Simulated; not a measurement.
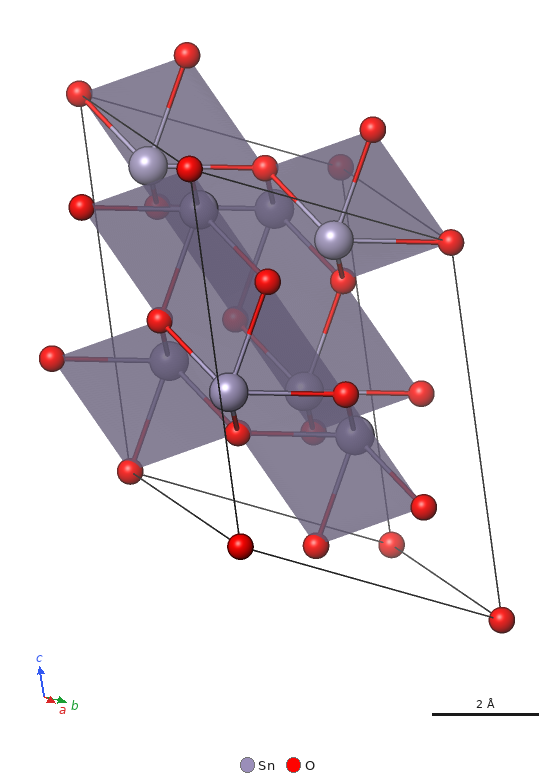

The starting structure (polyhedral view of the cell of the calculation, seen slightly off an axis; polyhedra are completed across the faces of the cell). An atom can appear more than once, as a periodic image.

## Geometry relaxation, with input and output: SnO

The run: geometry relaxation of SnO (16 atoms in the cell). Method and program: DFT PBE, scalar-relativistic, plane waves, PAW, no spin polarisation.

The structure derives from a Materials Project entry. It belongs to a series of runs on one base structure; here: 0 of 8 Sn sites taken by Cd, cell and atoms relaxed.

## Input
```yaml
crystal:
  lattice:
    - [-3.8682628216, 3.8682628216, -5.0662401758]
    - [-3.8682628216, -3.8682628216, 5.0662401758]
    - [3.8682628216, 3.8682628216, 5.0662401758]
  atoms:
    - { symbol: Sn, position: [0.75, 0.6143878418, 0.3643878418] }
    - { symbol: Sn, position: [0.25, 0.1143878418, 0.3643878418] }
    - { symbol: Sn, position: [0.25, 0.6143878418, 0.8643878418] }
    - { symbol: Sn, position: [0.75, 0.1143878418, 0.8643878418] }
    - { symbol: Sn, position: [0.75, 0.6356121582, 0.8856121582] }
    - { symbol: Sn, position: [0.25, 0.1356121582, 0.8856121582] }
    - { symbol: Sn, position: [0.25, 0.6356121582, 0.3856121582] }
    - { symbol: Sn, position: [0.75, 0.1356121582, 0.3856121582] }
    - { symbol: O, position: [0.5, 0.25, 0.25] }
    - { symbol: O, position: [0.0, 0.75, 0.25] }
    - { symbol: O, position: [0.0, 0.25, 0.75] }
    - { symbol: O, position: [0.5, 0.75, 0.75] }
    - { symbol: O, position: [0.0, 0.5, 0.5] }
    - { symbol: O, position: [0.5, 0.0, 0.5] }
    - { symbol: O, position: [0.5, 0.5, 0.0] }
    - { symbol: O, position: [0.0, 0.0, 0.0] }
basis:
  ecutwfc: 420
kpoints:
  mp_grid: { grid: [6, 6, 6] }
hamiltonian:
  xc: pbe
scf:
  occupations: { method: gaussian, width: 0.1 }
output:
  forces: true
  stress: true
  eigenvalues: true
relax:
  adjacent_minimum: "off"
  f_tol: 0.015
  max_steps: 60
  cell: { stress_tol: 0.15 }
```

Run as:
```bash
dft run input.yaml --threads 2 --pin off --max-ram 5120MiB --backend cpu --events-out ev --progress --plain --runs-dir out
```

## Log
```
Engine: dft, aarch64-unknown-linux-gnu
Pseudopotentials: kind: paw
Pseudopotential: Sn, paw, valence charge 14, recommended cutoff 420 eV (normal), Sn.paw
Pseudopotential: O, paw, valence charge 6, recommended cutoff 420 eV (normal), O.paw
Functional definition: PBE
  parameter kappa = 0.804
  parameter beta = 0.06672455060314922
  exchange = pbe_x(kappa = kappa, mu = beta*pi^2/3)
  correlation = pbe_c(beta = beta)
Crystal: 16 atoms, lattice volume = 303.234 Å³
Basis set: ecut = 420 eV, 5917 PW (Γ), exchange–correlation on 100×100×100 points (8 copies of the dense FFT grid, shifted against one another)
Bands: 96, of which v1, the nominal top of the filled ones, is band 80 counted from 1 (79 counted from 0)
Symmetry: 64 space group operations
Space group: P4/nmm (ITA 129), of the structure as read, at distance tolerance 6.7e-5 Å
k-points: 30 of 216
Non-local potential: Sn, projectors of the file, l = 0: 2, l = 1: 2, l = 2: 2, l = 3: 2
Non-local potential: O, projectors of the file, l = 0: 2, l = 1: 2, l = 2: 1
PAW form: soft (Blöchl's): semilocal exchange-correlation on the pseudo side does not see the compensation charge
PAW one-centre angular grid: Sn, 590 points (default); XC on 64 Gauss nodes
PAW one-centre angular grid: O, 110 points (default); XC on 64 Gauss nodes
Initial density: superposition of atomic densities (neutral atoms: chi_scale 0, normalization atom), corrected by the library's trained network
Initial wavefunctions: pseudopotential atomic-orbital guess
Functional: x = pbe(κ = 0.804, μ = 0.2195149727645171), c = pbe(β = 0.06672455060314922)
SCF iter   1: F=—  HF=-52733.614614 eV  |F-HF|=—  |Δ(HF+E_count)|=         —  Δρ=1.25e-3  dr2=3.80e-3  ethr=1.77e-3  ⟨swp⟩=6.1  Hψ=11165  notcnv=0  defer=2
preconditioner: auto → Resta (q_TF=auto, 2.453 Å⁻¹)  ε∞=3.3  [insulator: Δε(μ)=0.503 eV  Ē_g=17.853 eV  σ=0.100 eV  W_gap=1.00  n_scr=62 (ndim 8)  ℏωp=27.0 eV  f_vac=0.033  D(μ)=0.00/eV (n_scr^D=0)  ε∞_Penn≈3.3]
SCF iter   2: F=—  HF=-52733.619300 eV  |F-HF|=—  |Δ(HF+E_count)|=   4.69e-3  Δρ=8.28e-4  dr2=1.38e-3  ethr=2.37e-6  ⟨swp⟩=2.1  Hψ=5728  notcnv=0  defer=10
SCF iter   3: F=—  HF=-52733.621202 eV  |F-HF|=—  |Δ(HF+E_count)|=   1.90e-3  Δρ=3.66e-4  dr2=3.51e-4  ethr=8.63e-7  ⟨swp⟩=2.0  Hψ=3817  notcnv=0  defer=10
SCF iter   4: F=—  HF=-52733.621260 eV  |F-HF|=—  |Δ(HF+E_count)|=   5.87e-5  Δρ=1.12e-4  dr2=6.00e-5  ethr=2.19e-7  ⟨swp⟩=2.0  Hψ=3813  notcnv=0  defer=10
SCF iter   5: F=—  HF=-52733.621125 eV  |F-HF|=—  |Δ(HF+E_count)|=   1.35e-4  Δρ=3.18e-5  dr2=2.97e-6  ethr=3.75e-8  ⟨swp⟩=2.2  Hψ=3908  notcnv=0  defer=10
SCF iter   6: F=—  HF=-52733.621129 eV  |F-HF|=—  |Δ(HF+E_count)|=   3.46e-6  Δρ=1.05e-5  dr2=3.40e-7  ethr=1.85e-9  ⟨swp⟩=2.0  Hψ=4166  notcnv=0  defer=10
SCF iter   7: F=-52733.621129 eV  HF=-52733.621129 eV  |F-HF|=2.57e-8  |Δ(HF+E_count)|=   5.25e-7  Δρ=2.40e-6  dr2=1.55e-8  ethr=6.25e-11  ⟨swp⟩=10.3  Hψ=13193  notcnv=0
SCF 1 converged in 7 iterations: F = -52733.621129 eV  dr2 = 1.55e-8
  greatest PAW one-centre occupation: 0.993 electrons in one spin orbital (limit 2), on the Sn atom at site 3 (counted from 0), in its partial waves of l = 2
relax step   1: F+E_penalty+E_count = -52733.62112944 eV  Δ(F+E_penalty+E_count) = +0.000e0 eV  max|allowed force component| = 2.828e-5 eV/Å  Δτ_max = 0.0000 Å  P = +0.010 GPa  Ω = 303.234 Å³  (7 SCF iters, dr2 threshold 1.00e-7 eV, accepted)
Initial density: handed on by an earlier stage of this run
Initial wavefunctions: pseudopotential atomic-orbital guess (no wavefunctions were taken with the density)
iter 1 solved again at ethr=1.19e-7 eV; its pass at ethr=3.10e-3 eV (dr2=1.90e-4 eV) is discarded
SCF iter   1: F=—  HF=-52733.621229 eV  |F-HF|=—  |Δ(HF+E_count)|=         —  Δρ=2.33e-6  dr2=1.62e-8  ethr=1.19e-7  ⟨swp⟩=3.5  Hψ=18280  notcnv=0
eigensolver tolerance schedule: the retry pair's looser diagonalisation over-reported the residual by 11764.26 of it (diagonalisation noise at 0.82 of the residual, at the tolerance the schedule requests for it); recorded, not acted on — ethr = c·dr2/N_el stays at c = 1.0e-1
preconditioner: auto → Resta (q_TF=auto, 2.453 Å⁻¹)  ε∞=3.3  [insulator: Δε(μ)=0.497 eV  Ē_g=17.864 eV  σ=0.100 eV  W_gap=1.00  n_scr=62 (ndim 8)  ℏωp=27.0 eV  f_vac=0.031  D(μ)=0.00/eV (n_scr^D=0)  ε∞_Penn≈3.3]
SCF iter   2: F=—  HF=-52733.621129 eV  |F-HF|=—  |Δ(HF+E_count)|=   9.92e-5  Δρ=1.88e-6  dr2=9.99e-9  ethr=1.01e-11  ⟨swp⟩=4.0  Hψ=7979  notcnv=0
SCF iter   3: F=—  HF=-52733.621129 eV  |F-HF|=—  |Δ(HF+E_count)|=   1.03e-8  Δρ=1.37e-6  dr2=5.43e-9  ethr=6.24e-12  ⟨swp⟩=2.0  Hψ=4065  notcnv=0
SCF iter   4: F=-52733.621129 eV  HF=-52733.621129 eV  |F-HF|=8.44e-10  |Δ(HF+E_count)|=   3.23e-9  Δρ=5.34e-7  dr2=1.10e-9  ethr=1.00e-12  ⟨swp⟩=4.9  Hψ=11408  notcnv=0
SCF 2 converged in 4 iterations: F = -52733.621129 eV  dr2 = 1.10e-9
relax step   2: F+E_penalty+E_count = -52733.62112945 eV  Δ(F+E_penalty+E_count) = -3.332e-9 eV  max|allowed force component| = 3.349e-5 eV/Å  Δτ_max = 0.0000 Å  P = +0.010 GPa  Ω = 303.234 Å³  stress off target by 2.76e-2 GPa  SCF on the basis re-selected at this cell (its energy is not comparable with the rows above)  (4 SCF iters)
```

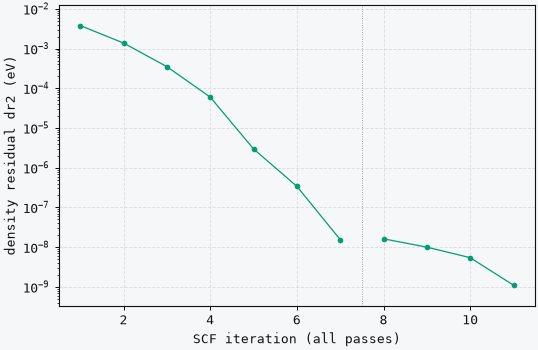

Convergence of the self-consistent field: density residual dr2 against the SCF iteration. The dotted lines part the SCF passes of the relaxation: geometry steps, rejected trials and re-solves on a re-selected basis. The passes take 7 and 4 iterations.

```
basis re-selected at this cell: Δ(F+E_penalty+E_count) = -3.332e-9 eV, ΔP = -0.000 GPa vs the last step (what re-selecting the basis moved, of the pressure what is left beyond the Pulay correction that the steps carried, after the strain that the cell walked since its last selection, with what the two solves' SCF thresholds leave and, on support functions, any second-order correction that the steps lacked; it is no measure of the basis error at this ecutwfc). This SCF's stress stands 2.76e-2 GPa from its target on what of the cell is left free (relax.cell.stress_tol is 1.50e-1 GPa) and its largest allowed force component is 3.35e-5 eV/Å (relax.f_tol is 1.50e-2 eV/Å): within both
SCF converged after 4 iterations
Free energy (F): -52733.621129 eV
Harris-Foulkes:  -52733.621129 eV  (|F-HF|=8.44e-10)
Internal energy: -52733.621126 eV  (E = F + TS)
E sigma→0 (E₀):  -52733.621128 eV
Entropy (-TS):   -0.000003 eV (-0.000 meV/atom)
Fermi energy:    8.996915 eV
--- Per-component energies (eV) ---
  E_band       = -891.709099
  E_kinetic    = 2886.887471
  E_local      = -11582.899464  (includes V_loc(G=0)·N_el)
  E_nonlocal   = 127.090111
  E_hartree    = 6159.291069
  E_xc         = -3649.706767
  E_vxc        = -1519.152105  (∫ρ·V_xc dr)
  E_paw        = -34352.155967  (= ΣΔE_a)
  E_vpaw       = -3122.238597  (= ΣTr[D̂ρ^β])
  E_aug_tail   = 0.019025  (compensation charges beyond the density's cutoff)
  E_ewald      = -12322.146606
  E_smearing   = -0.000003  (= −TS)
  E_closure    = 0.000000  (closes the sum)
  Σ components = -52733.621129   (vs F -52733.621129, Δ=0.00e0)
--- Forces (eV/Å), atoms counted from 1 ---
  atom   1  Sn     0.00000000     0.00000000    -0.00003349
  atom   2  Sn     0.00000000     0.00000000    -0.00003349
  atom   3  Sn     0.00000000     0.00000000    -0.00003349
  atom   4  Sn     0.00000000     0.00000000    -0.00003349
  atom   5  Sn     0.00000000     0.00000000     0.00003349
  atom   6  Sn    -0.00000000     0.00000000     0.00003349
  atom   7  Sn    -0.00000000     0.00000000     0.00003349
  atom   8  Sn     0.00000000     0.00000000     0.00003349
  atom   9  O     -0.00000000    -0.00000000     0.00000000
  atom  10  O     -0.00000000     0.00000000     0.00000000
  atom  11  O     -0.00000000    -0.00000000     0.00000000
  atom  12  O     -0.00000000     0.00000000     0.00000000
  atom  13  O      0.00000000     0.00000000    -0.00000000
  atom  14  O      0.00000000    -0.00000000    -0.00000000
  atom  15  O      0.00000000     0.00000000    -0.00000000
  atom  16  O      0.00000000    -0.00000000    -0.00000000
  max |Σ_I F_I| component: 4.99e-17 eV/Å
--- Stress (GPa, compression-positive) ---
        0.000639       0.000000      -0.000000
        0.000000       0.000639       0.000000
       -0.000000      -0.000000       0.027571
  P = ⅓ Tr σ = 0.0096 GPa (0.096 kbar)
--- Band table (eV; the first three rows and the last of 30) ---
  k-point 0: bands = ["-13.0073", "-12.9382", "-12.9382", "-12.8902", "-12.8902", "-12.8902", "-12.8902", "-12.6443", "-12.6382", "-12.6382", "-12.6382", "-12.6382", "-12.6337", "-12.6337", "-12.6256", "-12.6256", "-12.6099", "-12.6028", "-12.6028", "-12.6028", "-12.6028", "-12.5905", "-12.5905", "-12.5881", "-12.5664", "-12.5506", "-12.5450", "-12.5450", "-12.5450", "-12.5450", "-12.5347", "-12.5347", "-12.5347", "-12.5347", "-12.5338", "-12.5338", "-12.5244", "-12.5244", "-12.5208", "-12.5208", "-10.9452", "-9.6234", "-9.6234", "-9.6234", "-9.6234", "-9.4207", "-9.4207", "-8.5694", "0.1315", "0.1315", "1.3861", "1.5077", "1.5077", "1.5077", "1.5077", "2.5304", "2.9308", "2.9308", "3.7451", "3.7451", "3.7451", "3.7451", "3.9990", "3.9990", "4.3074", "4.3074", "4.3074", "4.3074", "5.5929", "5.8662", "5.8662", "6.5070", "6.5070", "6.9827", "6.9827", "7.1949", "7.1949", "7.1949", "7.1949", "8.7413", "9.2379", "9.2379", "10.6802", "11.2211", "11.2211", "11.2211", "11.2211", "12.8333", "13.3127", "13.3127", "13.6489", "13.6489", "14.2708", "14.2708", "14.2959", "14.2959"]
  k-point 1: bands = ["-13.0030", "-12.9328", "-12.9328", "-12.9259", "-12.8907", "-12.8907", "-12.8422", "-12.6437", "-12.6378", "-12.6361", "-12.6361", "-12.6336", "-12.6320", "-12.6316", "-12.6241", "-12.6241", "-12.6101", "-12.6053", "-12.6033", "-12.6026", "-12.6026", "-12.5936", "-12.5936", "-12.5855", "-12.5704", "-12.5676", "-12.5500", "-12.5471", "-12.5471", "-12.5437", "-12.5405", "-12.5358", "-12.5345", "-12.5345", "-12.5343", "-12.5333", "-12.5263", "-12.5263", "-12.5241", "-12.5241", "-10.8922", "-9.9341", "-9.6098", "-9.6098", "-9.4343", "-9.4343", "-9.3280", "-8.6010", "0.2173", "0.2173", "1.1040", "1.2057", "1.4253", "1.4253", "2.0201", "2.7092", "2.9793", "3.0022", "3.3854", "3.5528", "3.5528", "3.9500", "3.9510", "3.9510", "4.2153", "4.6486", "4.6486", "4.6773", "5.4798", "5.8063", "5.8150", "6.3915", "6.3915", "6.8622", "6.8622", "6.9692", "7.1142", "7.1142", "7.3098", "8.6758", "9.5534", "9.5534", "10.7857", "10.8284", "11.2815", "11.2815", "11.7283", "12.6361", "13.2876", "13.4005", "13.4126", "13.4126", "13.7036", "13.9330", "13.9330", "14.3204"]
  k-point 2: bands = ["-12.9912", "-12.9527", "-12.9193", "-12.9193", "-12.8943", "-12.8943", "-12.7813", "-12.6558", "-12.6349", "-12.6304", "-12.6304", "-12.6299", "-12.6255", "-12.6236", "-12.6211", "-12.6211", "-12.6101", "-12.6100", "-12.6070", "-12.6066", "-12.6026", "-12.6026", "-12.6007", "-12.6007", "-12.5778", "-12.5703", "-12.5594", "-12.5522", "-12.5496", "-12.5496", "-12.5432", "-12.5395", "-12.5354", "-12.5352", "-12.5352", "-12.5343", "-12.5333", "-12.5333", "-12.5281", "-12.5281", "-10.7422", "-10.2393", "-9.5727", "-9.5727", "-9.4715", "-9.4715", "-9.0662", "-8.6957", "0.4589", "0.4589", "0.8652", "0.9445", "1.1707", "1.1707", "2.5065", "2.7602", "3.1194", "3.2295", "3.3197", "3.4609", "3.4609", "3.6219", "3.8008", "3.8008", "4.6937", "5.0395", "5.1780", "5.1780", "5.2495", "5.6334", "5.7340", "6.0732", "6.0732", "6.4384", "6.7463", "6.7463", "6.9320", "6.9320", "7.5997", "8.4454", "10.2245", "10.2245", "10.6682", "11.1793", "11.2983", "11.2983", "11.7384", "11.9719", "13.1483", "13.2882", "13.3785", "13.3785", "13.4842", "13.4842", "13.6760", "14.1798"]
  k-point 29: bands = ["-12.9981", "-12.9187", "-12.9187", "-12.8816", "-12.8816", "-12.8816", "-12.8816", "-12.6535", "-12.6214", "-12.6214", "-12.6214", "-12.6214", "-12.6188", "-12.6188", "-12.6135", "-12.6135", "-12.6058", "-12.6058", "-12.6058", "-12.6058", "-12.6011", "-12.5905", "-12.5905", "-12.5756", "-12.5752", "-12.5624", "-12.5617", "-12.5617", "-12.5617", "-12.5617", "-12.5556", "-12.5556", "-12.5515", "-12.5515", "-12.5392", "-12.5392", "-12.5392", "-12.5392", "-12.5294", "-12.5294", "-10.9231", "-9.6391", "-9.6391", "-9.6391", "-9.6391", "-9.3969", "-9.3969", "-8.5697", "0.1785", "0.2135", "0.2135", "1.6045", "1.6045", "1.6045", "1.6045", "3.0089", "3.0089", "3.6634", "3.6634", "4.1225", "4.1225", "4.1225", "4.1225", "4.2820", "4.2820", "4.2820", "4.2820", "5.3341", "5.5434", "5.8523", "5.8523", "6.3754", "6.3754", "6.3938", "6.3938", "6.3938", "6.3938", "6.5067", "6.5067", "6.7956", "10.5090", "11.3430", "11.3430", "11.7855", "11.7855", "11.7855", "11.7855", "12.0475", "12.0475", "12.4924", "12.4924", "12.4938", "14.2631", "14.2631", "14.4472", "14.4472"]
--- Relaxed structure (1 steps of the walk, 1 accepted, 1 SCFs on fresh bases) ---
  F+E_penalty+E_count = -52733.62112945 eV   max|allowed force component| = 3.349e-5 eV/Å   (the final SCF, on the basis selected at the relaxed cell)
  cell:  # Å, volume = 303.2339 Å³
    - [-3.8682628216, 3.8682628216, -5.0662401758]
    - [-3.8682628216, -3.8682628216, 5.0662401758]
    - [3.8682628216, 3.8682628216, 5.0662401758]
  atoms:
    - { symbol: Sn, position: [0.75, 0.6143878418, 0.3643878418000001] }
    - { symbol: Sn, position: [0.25, 0.11438784180000004, 0.36438784180000006] }
    - { symbol: Sn, position: [0.25, 0.6143878418000001, 0.8643878418000001] }
    - { symbol: Sn, position: [0.75, 0.1143878418000001, 0.8643878418] }
    - { symbol: Sn, position: [0.75, 0.6356121582, 0.8856121582000002] }
    - { symbol: Sn, position: [0.25000000000000006, 0.13561215820000005, 0.8856121582000003] }
    - { symbol: Sn, position: [0.25, 0.6356121582, 0.3856121582] }
    - { symbol: Sn, position: [0.75, 0.1356121582, 0.3856121582] }
    - { symbol: O, position: [0.5, 0.25, 0.25] }
    - { symbol: O, position: [0.0, 0.7500000000000001, 0.2500000000000001] }
    - { symbol: O, position: [0.0, 0.2500000000000001, 0.7500000000000001] }
    - { symbol: O, position: [0.49999999999999994, 0.75, 0.75] }
    - { symbol: O, position: [0.0, 0.5000000000000001, 0.5000000000000001] }
    - { symbol: O, position: [0.5, 0.0, 0.5] }
    - { symbol: O, position: [0.5, 0.5, 0.0] }
    - { symbol: O, position: [0.0, 0.0, 0.0] }
```

## Trajectory as extended XYZ (Å, eV, eV/Å), 2 frames, from step=1 to step=2
```
16
Lattice="-3.8683 3.8683 -5.0662 -3.8683 -3.8683 5.0662 3.8683 3.8683 5.0662" Properties=species:S:1:pos:R:3:forces:R:3 step=1 energy=-52733.62113 pressure_GPa=0.01
Sn   -3.8683    1.9341    1.1590    0.0000   0.0000   0.0000
Sn    0.0000    1.9341    1.1590    0.0000   0.0000   0.0000
Sn    0.0000    1.9341    6.2253    0.0000   0.0000   0.0000
Sn    0.0000    5.8024    1.1590    0.0000   0.0000   0.0000
Sn   -1.9341    3.8683    3.9072    0.0000   0.0000   0.0000
Sn    1.9341    3.8683    3.9072    0.0000   0.0000   0.0000
Sn   -1.9341    0.0000    3.9072    0.0000   0.0000   0.0000
Sn   -1.9341    3.8683   -1.1590    0.0000   0.0000   0.0000
O    -1.9341    1.9341    0.0000    0.0000   0.0000   0.0000
O    -1.9341   -1.9341    5.0662    0.0000   0.0000   0.0000
O     1.9341    1.9341    5.0662    0.0000   0.0000   0.0000
O    -1.9341    1.9341    5.0662    0.0000   0.0000   0.0000
O     0.0000    0.0000    5.0662    0.0000   0.0000   0.0000
O     0.0000    3.8683    0.0000    0.0000   0.0000   0.0000
O    -3.8683    0.0000    0.0000    0.0000   0.0000   0.0000
O     0.0000    0.0000    0.0000    0.0000   0.0000   0.0000
16
Lattice="-3.8683 3.8683 -5.0662 -3.8683 -3.8683 5.0662 3.8683 3.8683 5.0662" Properties=species:S:1:pos:R:3:forces:R:3 step=2 energy=-52733.62113 pressure_GPa=0.01
Sn   -3.8683    1.9341    1.1590    0.0000   0.0000   0.0000
Sn    0.0000    1.9341    1.1590    0.0000   0.0000   0.0000
Sn    0.0000    1.9341    6.2253    0.0000   0.0000   0.0000
Sn    0.0000    5.8024    1.1590    0.0000   0.0000   0.0000
Sn   -1.9341    3.8683    3.9072    0.0000   0.0000   0.0000
Sn    1.9341    3.8683    3.9072    0.0000   0.0000   0.0000
Sn   -1.9341    0.0000    3.9072    0.0000   0.0000   0.0000
Sn   -1.9341    3.8683   -1.1590    0.0000   0.0000   0.0000
O    -1.9341    1.9341    0.0000    0.0000   0.0000   0.0000
O    -1.9341   -1.9341    5.0662    0.0000   0.0000   0.0000
O     1.9341    1.9341    5.0662    0.0000   0.0000   0.0000
O    -1.9341    1.9341    5.0662    0.0000   0.0000   0.0000
O     0.0000    0.0000    5.0662    0.0000   0.0000   0.0000
O     0.0000    3.8683    0.0000    0.0000   0.0000   0.0000
O    -3.8683    0.0000    0.0000    0.0000   0.0000   0.0000
O     0.0000    0.0000    0.0000    0.0000   0.0000   0.0000
```

## Key numbers

| quantity | value |
| --- | --- |
| outcome | converged |
| space group (tolerance 0.01 Å) | P4/nmm (129) |
| electrons treated | 160 |
| free energy | −52733.6211 eV |
| Fermi energy | 8.997 eV |
| gap on the k-point mesh | 0.50 eV |
| pressure | 0.01 GPa |
| final volume | 303.23 Å³ |
| largest force (length of the vector) at the end | under 0.001 eV/Å |
| final cell | a = 7.456 Å, b = 7.456 Å, c = 7.456 Å, α = 94.39°, β = 117.50°, γ = 117.50° |
| hardware | 2 threads of Arm Neoverse V1, 24 GiB of memory available, shared host |
| wall time | 73 s (CPU time 2.4 min) |
| peak memory | 1 GiB |
